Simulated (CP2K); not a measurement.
MnS

Input

```
&GLOBAL
  PROJECT mns_scf
  RUN_TYPE ENERGY_FORCE
  PRINT_LEVEL LOW
&END GLOBAL
&FORCE_EVAL
  METHOD QS
  STRESS_TENSOR ANALYTICAL
  &DFT
    BASIS_SET_FILE_NAME BASIS_MOLOPT_UCL
    BASIS_SET_FILE_NAME BASIS_MOLOPT_UZH
    POTENTIAL_FILE_NAME GTH_POTENTIALS
    UKS T
    MULTIPLICITY 8
    &MGRID
      CUTOFF 500
      REL_CUTOFF 60
      NGRIDS 5
    &END MGRID
    &QS
      METHOD GPW
      EPS_DEFAULT 1.0E-10
    &END QS
    &KPOINTS
      SCHEME MONKHORST-PACK 9 9 9
      GAMMA_CENTERED T
      SYMMETRY T
      SYMMETRY_BACKEND SPGLIB
    &END KPOINTS
    &SCF
      SCF_GUESS ATOMIC
      EPS_SCF 1.0E-6
      MAX_SCF 150
      ADDED_MOS 13 20
      CHOLESKY OFF
      EPS_EIGVAL 1.0E-7
      &DIAGONALIZATION ON
        ALGORITHM STANDARD
      &END DIAGONALIZATION
      &MIXING ON
        METHOD PULAY_MIXING
        ALPHA 0.4
        BETA 1.5
        NBUFFER 6
      &END MIXING
      &SMEAR ON
        METHOD FERMI_DIRAC
        ELECTRONIC_TEMPERATURE [K] 580.226
      &END SMEAR
    &END SCF
    &XC
      &XC_FUNCTIONAL
        &PBE
          PARAMETRIZATION PBESOL
        &END PBE
      &END XC_FUNCTIONAL
    &END XC
    &PRINT
      &KPOINTS ON
      &END KPOINTS
      &MULLIKEN ON
      &END MULLIKEN
      &MO ON
        ENERGIES T
        OCCUPATION_NUMBERS T
        &EACH
          QS_SCF 0
        &END EACH
        ADD_LAST NUMERIC
      &END MO
      &LOWDIN ON
      &END LOWDIN
      &HIRSHFELD ON
        SHAPE_FUNCTION DENSITY
      &END HIRSHFELD
      &E_DENSITY_CUBE ON
        STRIDE 2
      &END E_DENSITY_CUBE
      &V_HARTREE_CUBE ON
        STRIDE 2
      &END V_HARTREE_CUBE
      &ELF_CUBE ON
        STRIDE 2
      &END ELF_CUBE
    &END PRINT
  &END DFT
  &SUBSYS
    &CELL
      A 3.6833192232 0.0000000000 0.0000000000
      B 1.8416596116 3.1898480175 0.0000000000
      C 1.8416596116 1.0632826725 3.0074175522
      PERIODIC XYZ
    &END CELL
    &COORD
      SCALED
      Mn  0.0000000000 0.0000000000 0.0000000000
      S   0.5000000000 0.5000000000 0.5000000000
    &END COORD
    &KIND Mn
      BASIS_SET TZVP-MOLOPT-SR-GTH-q15
      POTENTIAL GTH-PBE-q15
      MAGNETIZATION 5.5
    &END KIND
    &KIND S
      BASIS_SET TZVP-MOLOPT-PBE-GTH-q6
      POTENTIAL GTH-PBE-q6
      POTENTIAL_FILE_NAME POTENTIAL_UZH
    &END KIND
    &PRINT
      &ATOMIC_COORDINATES ON
      &END ATOMIC_COORDINATES
      &CELL ON
      &END CELL
    &END PRINT
  &END SUBSYS
  &PRINT
    &FORCES ON
    &END FORCES
    &STRESS_TENSOR ON
    &END STRESS_TENSOR
  &END PRINT
&END FORCE_EVAL
```

Run with:

```sh
OMP_NUM_THREADS=1 cp2k.psmp -i mns_scf.inp -o mns_scf.out
```

Below, planes, directions and counts refer to the conventional cell (a = 5.21 Å, b = 5.21 Å, c = 5.21 Å, α = 90.00°, β = 90.00°, γ = 90.00°).

Space group Fm-3m; computed pressure about −6 GPa in this cell; spin-polarised.

Theory: CP2K 2026.2, Kohn-Sham DFT of a periodic cell, PBEsol, GTH-PBE with UZH-TZVP basis (short-range sets on d metals).

Core electrons are replaced by pseudopotentials, and the valence fields are smoothed inside the atomic spheres.

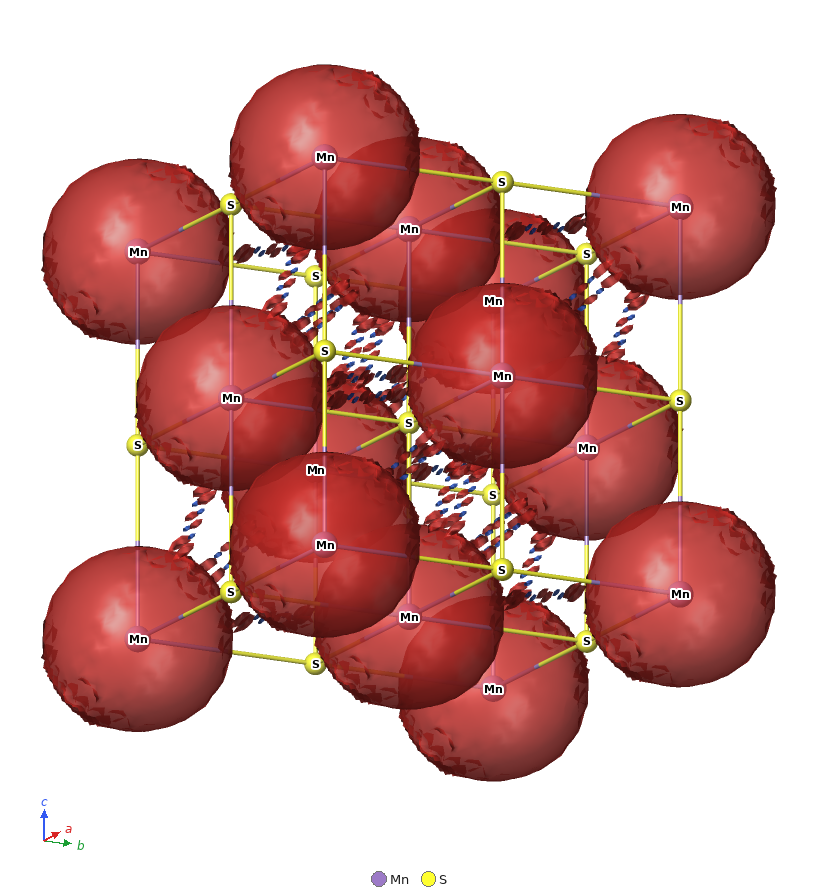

Figure 1. Isosurfaces of the spin density (up minus down) at +0.06 (red) and −0.06 e/Å³ (blue), seen at an oblique angle. Sticks mark near contacts.

**Describe the spin distribution.**

The spin density sits on Mn: +4.7 μB (×4) in one cell of 8 atoms, with smaller moments on S (up to +0.05 μB): parallel moments, as they must be, since the calculation's own cell holds one magnetic site. The cell of the calculation (2 atoms) carries 4.8 μB of net spin moment.

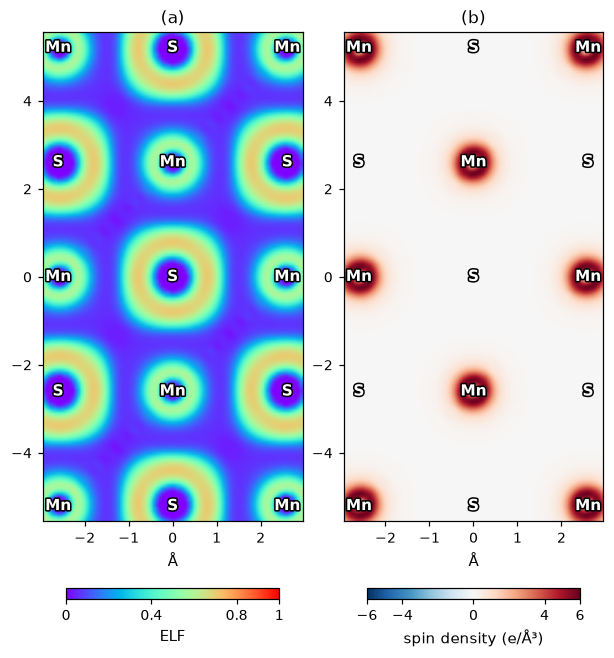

Figure 2. (a) ELF of the up spins; (b) spin density on the (001) plane of the conventional cell.

**What do the fields say about this system?**

Atoms in the plane: Mn and S.
Mn–S (2.60 Å): the ELF peaks at about 0.70 in the valence shell of S, 0.8 Å from its nucleus, and drops to about 0.05 between the two atoms.
The features right at Mn lie inside the core regions, where the map follows smoothed inner orbitals and isn't to be read closely.

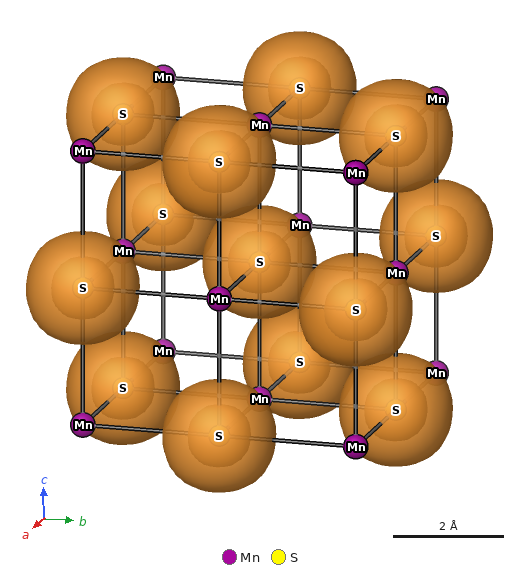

Figure 3. Isosurface of the electron localisation function of the up spins at 0.55 (orange), seen slightly off an axis. Core shells and regions of very low density are left out. Sticks mark near contacts.

**What do the ELF domains correspond to?**

At this value the surface marks out four regions wrapped around S (the valence shell of each), counted in one cell of 8 atoms. Any copies at cell faces, edges or corners count once.

Run time: the PBEsol single point behind this (2 atoms in its input) needed 63 s of wall time on one thread of Arm Neoverse V2. The host was shared with other jobs.
